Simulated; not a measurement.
# How LiCl expands on heating

LiCl (space group Fm3̄m, No. 225), a = 5.035 Å. Computed with PBE+D3(BJ) phonons from Quantum ESPRESSO in the quasi-harmonic approximation.

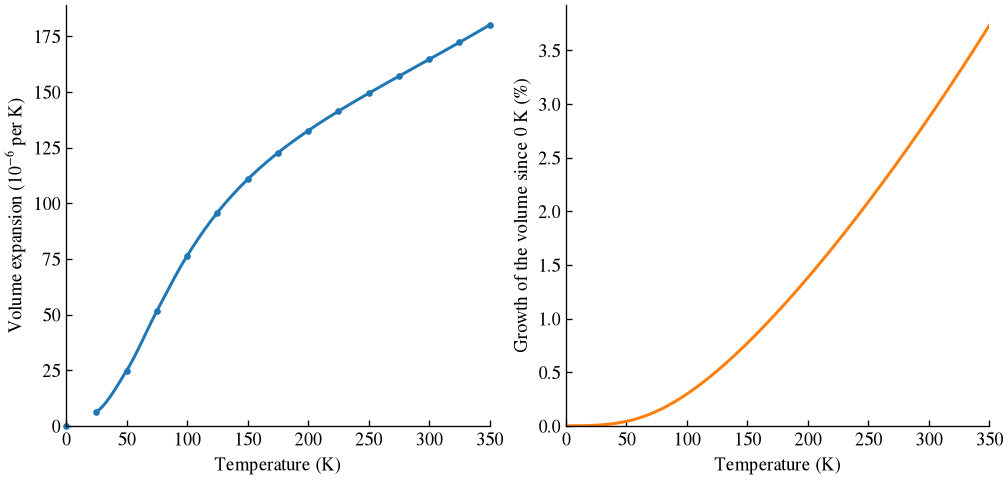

At 300 K the volume grows by 164.6 × 10⁻⁶ per kelvin, which is 54.9 × 10⁻⁶ for a length. From 0 to 350 K the volume grows by 3.74 % in all. These are quasi-harmonic values: phonons at several volumes, no other anharmonic effects.

Wall times in the study that this comes from, which may hold more runs than are used here (PBE+D3(BJ), LiCl, cutoff 45 Ry), on shared hosts:

| program | run | atoms | k-mesh | supercell | hardware | runs | wall time |
| --- | --- | --- | --- | --- | --- | --- | --- |
| Quantum ESPRESSO's pw.x | SCF | 2 | 6×6×6 | – | 4 MPI ranks of Arm Neoverse V1 | 1 | 2.2 s |
| Quantum ESPRESSO's pw.x | cell relaxation | 2 | 8×8×8 | – | 4 MPI ranks of Arm Neoverse V1 | 1 | 14 s |
| Quantum ESPRESSO's pw.x | SCF | 2 | 8×8×8 | – | 4 MPI ranks of Arm Neoverse V1 | 6 | 3.1 to 3.2 s each |
| Quantum ESPRESSO's ph.x | phonons by linear response | 2 | 8×8×8 | – | 4 MPI ranks of Arm Neoverse V1 | 6 | 35 to 37 s each |
| Quantum ESPRESSO's pw.x | SCF | 54 in the unit cell | 2×2×2 | 3×3×3 | 2 MPI ranks of Arm Neoverse V1 | 7 | 21 to 22 min each |
| Quantum ESPRESSO's d3hess.x | Hessian of the dispersion term | 2 | 8×8×8 | – | 1 thread of Arm Neoverse V1 | 4 | 1.7 to 1.9 s each |

Each time is that of one step. Some steps read the files of earlier runs, which need not all be listed here.

[This study's Quantum ESPRESSO runs used version 7.5.]
